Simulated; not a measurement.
**AlCu3: random displacements**

Aim: for AlCu3, compute energies and forces of randomly disturbed cells.

Computed with an electronic-structure code (DFT PBEsol, scalar-relativistic, plane waves, PAW, unless a step's input says otherwise).

1 further run of the same task is left out (set aside as unsound or not needed).

## Step 1: The structure to begin with

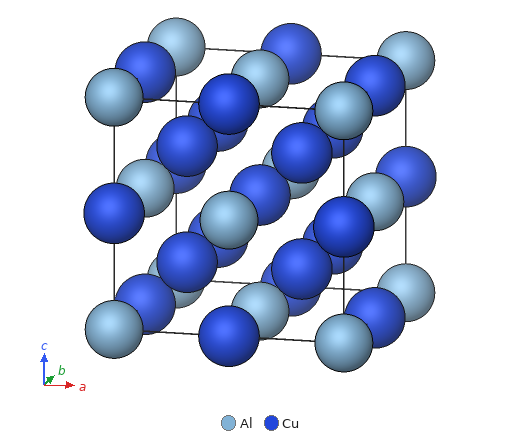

The starting structure, seen slightly off an axis (aluminium light blue, copper blue). Atoms on the faces are drawn again on the opposite ones. The cell drawn here is the conventional one.

Structure file:

```
CELL_PARAMETERS angstrom
0.00000 2.88347 2.88347
2.88347 0.00000 2.88347
2.88347 2.88347 0.00000
ATOMIC_POSITIONS crystal
Al 0.00000 0.00000 0.00000
Cu 0.50000 0.50000 0.50000
Cu 0.25000 0.25000 0.25000
Cu 0.75000 0.75000 0.75000
```

It goes back to an entry of the Materials Project, which need not be the stable form.

This cell was relaxed beforehand with the same method: volume 11.99 Å³/atom, gap on the mesh none (metal).

## Step 2: Zero of energy

The reference gives a free energy of -20291.5830 eV, pressure 0.05 GPa, largest force 0.000 eV/Å and gap on the mesh none (metal). It was computed beforehand with the settings of the runs below.

## Step 3: The scan: random displacements

All atoms are moved at random with no net shift, in some cells together with a random strain.

## Step 4: rms move = 0.094 Å

Contents of input.yaml:

```yaml
crystal:
  lattice:
    - [0.0, 2.883470478, 2.883470478]
    - [2.883470478, 0.0, 2.883470478]
    - [2.883470478, 2.883470478, 0.0]
  atoms:
    - { symbol: Al, position: [0.0188130923, -0.0145962388, 0.0072103193] }
    - { symbol: Cu, position: [0.4904724598, 0.5129381525, 0.4950043353] }
    - { symbol: Cu, position: [0.2745992656, 0.2516098281, 0.2229734275] }
    - { symbol: Cu, position: [0.7161151823, 0.7500482582, 0.7748119179] }
basis:
  ecutwfc: 420
kpoints:
  mp_grid: { grid: [14, 14, 14] }
hamiltonian:
  xc: pbesol
scf:
  occupations: { method: gaussian, width: 0.15 }
output:
  forces: true
  stress: true
  eigenvalues: true
```

Run with:

```
> dft run input.yaml --threads 2 --pin off --max-ram 5120MiB --backend cpu --events-out ev --progress --plain --runs-dir out
```

What it wrote:

```text
Warning: RAYON_NUM_THREADS=2 ignored (pool sized by the plan → 2); use --threads N
Engine: dft, x86_64-unknown-linux-gnu
Pseudopotentials: kind: paw
Pseudopotential: Al, paw, valence charge 3, recommended cutoff 420 eV (normal), Al.paw
Pseudopotential: Cu, paw, valence charge 19, recommended cutoff 420 eV (normal), Cu.paw
Functional definition: PBEsol
  exchange = pbesol_x
  correlation = pbesol_c
Crystal: 4 atoms, lattice volume = 47.949 Å³
Basis set: ecut = 420 eV, 941 PW (Γ), exchange–correlation on 60×60×60 points (8 copies of the dense FFT grid, shifted against one another)
Bands: 36, of which v1, the nominal top of the filled ones, is band 30 counted from 1 (29 counted from 0)
Symmetry: 1 space group operations
Space group: P1 (ITA 1), of the structure as read, at distance tolerance 3.6e-5 Å
k-points: 1376 of 2744 (time reversal used)
Non-local potential: Al, projectors of the file, l = 0: 2, l = 1: 2, l = 2: 1
Non-local potential: Cu, projectors of the file, l = 0: 3, l = 1: 2, l = 2: 3, l = 3: 1
PAW form: soft (Blöchl's): semilocal exchange-correlation on the pseudo side does not see the compensation charge
PAW frozen core: Al, regenerated for the run's functional, and the local potential with it (the file was generated under x = pbe(κ = 0.804, μ = 0.2195149727645171), c = pbe(β = 0.06672455060314922))
PAW frozen core: Cu, regenerated for the run's functional, and the local potential with it (the file was generated under x = pbe(κ = 0.804, μ = 0.2195149727645171), c = pbe(β = 0.06672455060314922))
PAW one-centre angular grid: Al, 110 points (default); XC on 64 Gauss nodes
PAW one-centre angular grid: Cu, 590 points (default); XC on 64 Gauss nodes
Initial density: superposition of atomic densities (neutral atoms: chi_scale 0, normalization atom), corrected by the library's trained network
Initial wavefunctions: pseudopotential atomic-orbital guess
Functional: x = pbesol(κ = 0.804, μ = 0.12345679012345678), c = pbesol(β = 0.046)
SCF iter   1: F=—  HF=-20291.465757 eV  |F-HF|=—  |Δ(HF+E_count)|=         —  Δρ=1.37e-2  dr2=4.42e-2  ethr=1.77e-3  ⟨swp⟩=5.1  Hψ=169219  notcnv=0  defer=44
preconditioner: auto → Kerker (q_TF=auto, 2.832 Å⁻¹)  [metal: Δε(μ)=0.006 eV  Ē_g=8.895 eV  σ=0.150 eV  W_gap=0.02  n_scr=14 (ndim 8)  ℏωp=32.2 eV  f_vac=0.000  D(μ)=1.05/eV (n_scr^D=8)]
SCF iter   2: F=—  HF=-20291.455501 eV  |F-HF|=—  |Δ(HF+E_count)|=   1.03e-2  Δρ=1.03e-3  dr2=5.16e-4  ethr=7.37e-5  ⟨swp⟩=2.0  Hψ=86759  notcnv=0  defer=81
SCF iter   3: F=—  HF=-20291.454996 eV  |F-HF|=—  |Δ(HF+E_count)|=   5.05e-4  Δρ=1.45e-3  dr2=6.21e-4  ethr=8.60e-7  ⟨swp⟩=2.0  Hψ=85056  notcnv=0  defer=81
SCF iter   4: F=—  HF=-20291.454785 eV  |F-HF|=—  |Δ(HF+E_count)|=   2.11e-4  Δρ=3.37e-4  dr2=5.09e-5  ethr=8.60e-7  ⟨swp⟩=2.5  Hψ=69894  notcnv=0  defer=81
SCF iter   5: F=—  HF=-20291.454768 eV  |F-HF|=—  |Δ(HF+E_count)|=   1.66e-5  Δρ=2.57e-4  dr2=3.11e-5  ethr=8.49e-8  ⟨swp⟩=2.0  Hψ=77314  notcnv=0  defer=81
SCF iter   6: F=—  HF=-20291.454760 eV  |F-HF|=—  |Δ(HF+E_count)|=   8.23e-6  Δρ=5.22e-5  dr2=2.17e-6  ethr=5.19e-8  ⟨swp⟩=2.5  Hψ=71533  notcnv=0  defer=81
SCF iter   7: F=—  HF=-20291.454760 eV  |F-HF|=—  |Δ(HF+E_count)|=   2.16e-7  Δρ=1.20e-5  dr2=1.07e-7  ethr=3.62e-9  ⟨swp⟩=2.0  Hψ=72308  notcnv=0  defer=81
SCF iter   8: F=-20291.454760 eV  HF=-20291.454760 eV  |F-HF|=4.96e-9  |Δ(HF+E_count)|=   2.95e-8  Δρ=3.85e-6  dr2=7.01e-9  ethr=1.67e-10  ⟨swp⟩=7.0  Hψ=187147  notcnv=0
SCF 1 converged in 8 iterations: F = -20291.454760 eV  dr2 = 7.01e-9
SCF converged after 8 iterations
Free energy (F): -20291.454760 eV
Harris-Foulkes:  -20291.454760 eV  (|F-HF|=4.96e-9)
Internal energy: -20291.443003 eV  (E = F + TS)
E sigma→0 (E₀):  -20291.448882 eV
Entropy (-TS):   -0.011757 eV (-2.939 meV/atom)
Fermi energy:    15.405479 eV
--- Per-component energies (eV) ---
  E_band       = -1153.936739
  E_kinetic    = 926.951549
  E_local      = -13900.876343  (includes V_loc(G=0)·N_el)
  E_nonlocal   = 1181.631619
  E_hartree    = 6182.046723
  E_xc         = -309.164263
  E_vxc        = -378.878848  (∫ρ·V_xc dr)
  E_paw        = -5330.980921  (= ΣΔE_a)
  E_vpaw       = -1346.860028  (= ΣTr[D̂ρ^β])
  E_aug_tail   = 0.000691  (compensation charges beyond the density's cutoff)
  E_ewald      = -9041.689803
  E_core_change = 0.637746  (= ΣΔE_core)
  E_smearing   = -0.011757  (= −TS)
  E_closure    = -0.000000  (closes the sum)
  Σ components = -20291.454760   (vs F -20291.454760, Δ=0.00e0)
--- Forces (eV/Å), atoms counted from 1 ---
  atom   1  Al     0.36814854    -0.78761341    -0.33358168
  atom   2  Cu    -0.11223267     0.21001937    -0.16152345
  atom   3  Cu     0.37004053     0.21672054    -0.32940403
  atom   4  Cu    -0.62595558     0.36086922     0.82450983
  max |Σ_I F_I| component: 4.28e-6 eV/Å
--- Stress (GPa, compression-positive) ---
        1.764949      -0.321681      -0.947698
       -0.321681       1.656527       0.257087
       -0.947698       0.257087       1.745607
  P = ⅓ Tr σ = 1.7224 GPa (17.224 kbar)
--- Band table (eV; the first three rows and the last of 1376) ---
  k-point 0: bands = ["-97.5600", "-97.5466", "-97.2263", "-55.1313", "-55.0909", "-55.0722", "-55.0634", "-55.0520", "-55.0441", "-54.7615", "-54.7452", "-54.7303", "4.6546", "10.5287", "10.5849", "10.6841", "10.6973", "10.7757", "11.4993", "11.5558", "11.5637", "12.4933", "12.5753", "12.6426", "12.7371", "12.7462", "12.8778", "12.8922", "18.9908", "19.0404", "19.2209", "19.4297", "19.6132", "19.6326", "20.5706", "21.7376"]
  k-point 1: bands = ["-97.5600", "-97.5466", "-97.2263", "-55.1313", "-55.0909", "-55.0723", "-55.0634", "-55.0520", "-55.0439", "-54.7616", "-54.7451", "-54.7302", "4.7256", "10.5178", "10.5591", "10.6865", "10.7535", "10.7761", "11.5013", "11.5483", "11.5642", "12.4328", "12.5147", "12.5935", "12.7837", "12.7874", "12.8733", "12.8870", "18.0493", "18.6994", "18.7693", "19.6517", "19.9066", "19.9831", "21.0612", "21.9474"]
  k-point 2: bands = ["-97.5599", "-97.5466", "-97.2263", "-55.1313", "-55.0910", "-55.0725", "-55.0635", "-55.0520", "-55.0434", "-54.7620", "-54.7450", "-54.7301", "4.9373", "10.4958", "10.5372", "10.6272", "10.8374", "10.8662", "11.4883", "11.5204", "11.5487", "12.2903", "12.4024", "12.5028", "12.8219", "12.8571", "12.8693", "12.8868", "16.6677", "18.3227", "18.3928", "19.6027", "20.1620", "20.1896", "21.4007", "21.8093"]
  k-point 1375: bands = ["-97.5597", "-97.5466", "-97.2265", "-55.1319", "-55.0900", "-55.0730", "-55.0631", "-55.0550", "-55.0414", "-54.7625", "-54.7451", "-54.7294", "7.6421", "8.1279", "10.6661", "10.7456", "11.1687", "11.2331", "11.2691", "11.3989", "11.5190", "11.7826", "12.0428", "12.0937", "12.6835", "12.8389", "12.9008", "13.0247", "13.2557", "17.5262", "18.0157", "18.2477", "18.7403", "19.1069", "20.9055", "25.4733"]
```

Wall time 47 s (2 threads of Intel Xeon 6975P-C (Granite Rapids), shared host); peak memory 1.8 GiB.

## Step 5: At rms move = 0.350 Å

Contents of input.yaml:

```yaml
crystal:
  lattice:
    - [0.0058799077, 2.9485264727, 2.9228342211]
    - [2.8809446662, 0.0477816197, 2.880932509]
    - [2.999432577, 3.0251126715, -0.0707062911]
  atoms:
    - { symbol: Al, position: [-0.0234430222, 0.0790619987, 0.0873774747] }
    - { symbol: Cu, position: [0.4945878355, 0.4577974338, 0.4947892886] }
    - { symbol: Cu, position: [0.2708682605, 0.2886585079, 0.1873299283] }
    - { symbol: Cu, position: [0.7579869263, 0.6744820596, 0.7305033084] }
basis:
  ecutwfc: 420
kpoints:
  mp_grid: { grid: [14, 14, 14] }
hamiltonian:
  xc: pbesol
scf:
  occupations: { method: gaussian, width: 0.15 }
output:
  forces: true
  stress: true
  eigenvalues: true
```

Run with:

```
> dft run input.yaml --threads 2 --pin off --max-ram 5120MiB --backend cpu --events-out ev --progress --plain --runs-dir out
```

What it wrote:

```text
Warning: RAYON_NUM_THREADS=2 ignored (pool sized by the plan → 2); use --threads N
[... 7 set-up lines as earlier in the session ...]
Crystal: 4 atoms, lattice volume = 51.082 Å³
Basis set: ecut = 420 eV, 979 PW (Γ), exchange–correlation on 60×60×60 points (8 copies of the dense FFT grid, shifted against one another)
Bands: 36, of which v1, the nominal top of the filled ones, is band 30 counted from 1 (29 counted from 0)
[... 1 set-up line as earlier in the session ...]
Space group: P1 (ITA 1), of the structure as read, at distance tolerance 3.7e-5 Å
k-points: 1376 of 2744 (time reversal used)
[... 10 set-up lines as earlier in the session ...]
SCF iter   1: F=—  HF=-20289.895115 eV  |F-HF|=—  |Δ(HF+E_count)|=         —  Δρ=1.45e-2  dr2=5.43e-2  ethr=1.77e-3  ⟨swp⟩=5.2  Hψ=174798  notcnv=0  defer=7
preconditioner: auto → Kerker (q_TF=auto, 2.802 Å⁻¹)  [metal: Δε(μ)=0.002 eV  Ē_g=8.679 eV  σ=0.150 eV  W_gap=0.01  n_scr=14 (ndim 8)  ℏωp=31.2 eV  f_vac=0.000  D(μ)=1.10/eV (n_scr^D=8)]
SCF iter   2: F=—  HF=-20289.883021 eV  |F-HF|=—  |Δ(HF+E_count)|=   1.21e-2  Δρ=1.46e-3  dr2=8.81e-4  ethr=9.06e-5  ⟨swp⟩=2.0  Hψ=87293  notcnv=0  defer=40
SCF iter   3: F=—  HF=-20289.882422 eV  |F-HF|=—  |Δ(HF+E_count)|=   5.98e-4  Δρ=1.65e-3  dr2=8.97e-4  ethr=1.47e-6  ⟨swp⟩=2.0  Hψ=79368  notcnv=0  defer=40
SCF iter   4: F=—  HF=-20289.882169 eV  |F-HF|=—  |Δ(HF+E_count)|=   2.54e-4  Δρ=5.81e-4  dr2=1.38e-4  ethr=1.47e-6  ⟨swp⟩=2.1  Hψ=72282  notcnv=0  defer=40
SCF iter   5: F=—  HF=-20289.882141 eV  |F-HF|=—  |Δ(HF+E_count)|=   2.81e-5  Δρ=2.50e-4  dr2=2.74e-5  ethr=2.29e-7  ⟨swp⟩=2.1  Hψ=68861  notcnv=0  defer=40
SCF iter   6: F=—  HF=-20289.882132 eV  |F-HF|=—  |Δ(HF+E_count)|=   8.54e-6  Δρ=5.80e-5  dr2=3.01e-6  ethr=4.56e-8  ⟨swp⟩=2.2  Hψ=70273  notcnv=0  defer=40
SCF iter   7: F=—  HF=-20289.882131 eV  |F-HF|=—  |Δ(HF+E_count)|=   8.03e-7  Δρ=1.71e-5  dr2=2.66e-7  ethr=5.01e-9  ⟨swp⟩=2.1  Hψ=71106  notcnv=0  defer=40
SCF iter   8: F=-20289.882131 eV  HF=-20289.882131 eV  |F-HF|=1.74e-8  |Δ(HF+E_count)|=   1.10e-7  Δρ=5.70e-6  dr2=1.84e-8  ethr=1.67e-10  ⟨swp⟩=7.2  Hψ=216964  notcnv=0
SCF 1 converged in 8 iterations: F = -20289.882131 eV  dr2 = 1.84e-8
SCF converged after 8 iterations
Free energy (F): -20289.882131 eV
Harris-Foulkes:  -20289.882131 eV  (|F-HF|=1.74e-8)
Internal energy: -20289.869920 eV  (E = F + TS)
E sigma→0 (E₀):  -20289.876026 eV
Entropy (-TS):   -0.012211 eV (-3.053 meV/atom)
Fermi energy:    14.106689 eV
--- Per-component energies (eV) ---
  E_band       = -1229.161158
  E_kinetic    = 927.913147
  E_local      = -14339.479958  (includes V_loc(G=0)·N_el)
  E_nonlocal   = 1185.199194
  E_hartree    = 6363.231730
  E_xc         = -308.495983
  E_vxc        = -377.900122  (∫ρ·V_xc dr)
  E_paw        = -5333.569111  (= ΣΔE_a)
  E_vpaw       = -1351.351761  (= ΣTr[D̂ρ^β])
  E_aug_tail   = 0.000769  (compensation charges beyond the density's cutoff)
  E_ewald      = -8785.307454
  E_core_change = 0.637746  (= ΣΔE_core)
  E_smearing   = -0.012211  (= −TS)
  E_closure    = 0.000000  (closes the sum)
  Σ components = -20289.882131   (vs F -20289.882131, Δ=0.00e0)
--- Forces (eV/Å), atoms counted from 1 ---
  atom   1  Al    -4.02651515     0.15419726    -2.72123945
  atom   2  Cu     0.71108109    -0.15075879     0.40315189
  atom   3  Cu     1.66632382     1.49558218     1.36301497
  atom   4  Cu     1.64916589    -1.49901260     0.95510675
  max |Σ_I F_I| component: 5.56e-5 eV/Å
--- Stress (GPa, compression-positive) ---
        4.199773       2.554975       8.227177
        2.554974      11.784687       2.620752
        8.227178       2.620754      10.852017
  P = ⅓ Tr σ = 8.9455 GPa (89.455 kbar)
--- Band table (eV; the first three rows and the last of 1376) ---
  k-point 0: bands = ["-98.8269", "-98.7911", "-98.5372", "-56.5538", "-56.5026", "-56.2811", "-56.2638", "-56.2286", "-56.1890", "-56.1238", "-56.0289", "-56.0105", "3.8013", "9.0660", "9.3041", "9.6272", "9.8218", "9.9228", "10.0867", "10.2391", "10.4375", "10.9301", "11.1843", "11.2448", "11.3780", "11.4529", "11.5537", "11.5806", "16.2802", "16.8789", "17.7994", "18.0455", "18.6053", "18.9982", "19.3697", "19.8492"]
  k-point 1: bands = ["-98.8268", "-98.7911", "-98.5372", "-56.5538", "-56.5026", "-56.2811", "-56.2638", "-56.2285", "-56.1889", "-56.1241", "-56.0289", "-56.0105", "3.8639", "9.0703", "9.2940", "9.6287", "9.8244", "9.9242", "10.0951", "10.2336", "10.4280", "10.8789", "11.1695", "11.2570", "11.3735", "11.4482", "11.5554", "11.5850", "15.6801", "16.7499", "17.5665", "18.0924", "19.0136", "19.1473", "19.5215", "20.1326"]
  k-point 2: bands = ["-98.8268", "-98.7911", "-98.5372", "-56.5538", "-56.5026", "-56.2810", "-56.2637", "-56.2281", "-56.1888", "-56.1247", "-56.0289", "-56.0104", "4.0507", "9.0719", "9.2717", "9.6281", "9.8330", "9.9290", "10.1049", "10.2191", "10.3812", "10.7891", "11.0960", "11.2599", "11.3836", "11.4440", "11.5658", "11.5921", "14.6137", "16.5133", "17.2042", "18.1165", "19.0877", "19.3364", "19.9454", "20.3764"]
  k-point 1375: bands = ["-98.8267", "-98.7911", "-98.5374", "-56.5539", "-56.5023", "-56.2815", "-56.2657", "-56.2252", "-56.1881", "-56.1245", "-56.0316", "-56.0097", "6.1902", "7.7644", "9.2228", "9.5471", "9.6995", "9.8379", "9.9438", "10.1564", "10.4557", "10.6868", "10.8509", "10.9475", "11.2760", "11.5038", "11.6235", "11.7874", "12.0400", "15.5770", "16.3847", "16.7039", "17.9691", "18.1376", "19.2155", "23.5876"]
```

It took 51 s on 2 threads of Intel Xeon 6975P-C (Granite Rapids), shared host; peak memory 1.9 GiB.

## Step 6: At rms move = 0.435 Å

Contents of input.yaml:

```yaml
crystal:
  lattice:
    - [-0.0118666287, 2.9166325542, 2.8844796216]
    - [2.9249616342, -0.0204215501, 2.893034543]
    - [2.8970405436, 2.897266385, 0.0074995406]
  atoms:
    - { symbol: Al, position: [0.1223982084, -0.0816418997, 0.0978435095] }
    - { symbol: Cu, position: [0.4827267452, 0.4427419762, 0.4567593312] }
    - { symbol: Cu, position: [0.2173034595, 0.2935550266, 0.2009731287] }
    - { symbol: Cu, position: [0.6775715869, 0.8453448969, 0.7444240306] }
basis:
  ecutwfc: 420
kpoints:
  mp_grid: { grid: [14, 14, 14] }
hamiltonian:
  xc: pbesol
scf:
  occupations: { method: gaussian, width: 0.15 }
output:
  forces: true
  stress: true
  eigenvalues: true
```

Run with:

```
> dft run input.yaml --threads 2 --pin off --max-ram 5120MiB --backend cpu --events-out ev --progress --plain --runs-dir out
```

What it wrote:

```text
[... 33 lines left out ...]
SCF 1 converged in 8 iterations: F = -20287.665763 eV  dr2 = 4.59e-8
SCF converged after 8 iterations
Free energy (F): -20287.665763 eV
Harris-Foulkes:  -20287.665763 eV  (|F-HF|=4.65e-8)
Internal energy: -20287.654671 eV  (E = F + TS)
E sigma→0 (E₀):  -20287.660217 eV
Entropy (-TS):   -0.011092 eV (-2.773 meV/atom)
Fermi energy:    14.822337 eV
--- Per-component energies (eV) ---
  E_band       = -1203.192337
  E_kinetic    = 934.817294
  E_local      = -14388.450314  (includes V_loc(G=0)·N_el)
  E_nonlocal   = 1189.582166
  E_hartree    = 6398.026286
  E_xc         = -311.202355
  E_vxc        = -381.392276  (∫ρ·V_xc dr)
  E_paw        = -5335.269203  (= ΣΔE_a)
  E_vpaw       = -1353.806986  (= ΣTr[D̂ρ^β])
  E_aug_tail   = 0.000682  (compensation charges beyond the density's cutoff)
  E_ewald      = -8775.796972
  E_core_change = 0.637746  (= ΣΔE_core)
  E_smearing   = -0.011092  (= −TS)
  E_closure    = -0.000000  (closes the sum)
  Σ components = -20287.665763   (vs F -20287.665763, Δ=0.00e0)
--- Forces (eV/Å), atoms counted from 1 ---
  atom   1  Al     1.15404189    -6.61443087    -4.45412591
  atom   2  Cu     2.44596742     0.38493792     2.52610346
  atom   3  Cu     1.05237928     1.37197183     0.96524708
  atom   4  Cu    -4.65245997     4.85754929     0.96276423
  max |Σ_I F_I| component: 7.14e-5 eV/Å
--- Stress (GPa, compression-positive) ---
       34.626116      -7.459019       5.275284
       -7.459018      28.977148      -1.356012
        5.275284      -1.356011      40.441305
  P = ⅓ Tr σ = 34.6815 GPa (346.815 kbar)
--- Band table (eV; the first three rows and the last of 1376) ---
  k-point 0: bands = ["-98.3952", "-98.2515", "-98.1290", "-56.1853", "-56.0695", "-55.9928", "-55.7633", "-55.7136", "-55.6660", "-55.6195", "-55.5616", "-55.5526", "4.1562", "9.3157", "9.5375", "9.9688", "10.1089", "10.2117", "10.2941", "10.6595", "10.7843", "11.4406", "11.5425", "11.6921", "11.9115", "11.9512", "12.1101", "12.1394", "16.3763", "17.2113", "17.8939", "18.7950", "20.1346", "20.3391", "20.9042", "20.9320"]
  k-point 1: bands = ["-98.3951", "-98.2515", "-98.1291", "-56.1854", "-56.0693", "-55.9919", "-55.7638", "-55.7137", "-55.6663", "-55.6193", "-55.5620", "-55.5523", "4.2246", "9.3090", "9.5299", "9.9592", "10.1172", "10.2208", "10.3017", "10.6301", "10.7963", "11.3773", "11.5523", "11.6946", "11.9091", "11.9332", "12.1136", "12.1633", "16.3308", "16.8106", "17.9751", "18.2830", "20.2095", "20.5636", "20.8975", "21.4792"]
  k-point 2: bands = ["-98.3950", "-98.2515", "-98.1292", "-56.1857", "-56.0690", "-55.9896", "-55.7651", "-55.7140", "-55.6674", "-55.6189", "-55.5629", "-55.5518", "4.4280", "9.2847", "9.5100", "9.9423", "10.1288", "10.2347", "10.3308", "10.5662", "10.7944", "11.2752", "11.5258", "11.6731", "11.8945", "11.9442", "12.0995", "12.2207", "15.6795", "16.4769", "17.5634", "18.1952", "20.2229", "20.5502", "20.9336", "21.5430"]
  k-point 1375: bands = ["-98.3951", "-98.2508", "-98.1297", "-56.1854", "-56.0673", "-55.9950", "-55.7640", "-55.7033", "-55.6730", "-55.6267", "-55.5568", "-55.5537", "6.3753", "8.3903", "9.5085", "9.7260", "10.0776", "10.2092", "10.3297", "10.5864", "10.7574", "10.9477", "11.1749", "11.4755", "11.7061", "11.7826", "12.1943", "12.3852", "12.4986", "16.4103", "17.3325", "17.7670", "18.3340", "19.0046", "20.2264", "24.6340"]
```

Run time: 48 s. Hardware: 2 threads of Intel Xeon 6975P-C (Granite Rapids), shared host; peak memory 1.8 GiB.

(Continued in part 2 of 2.)
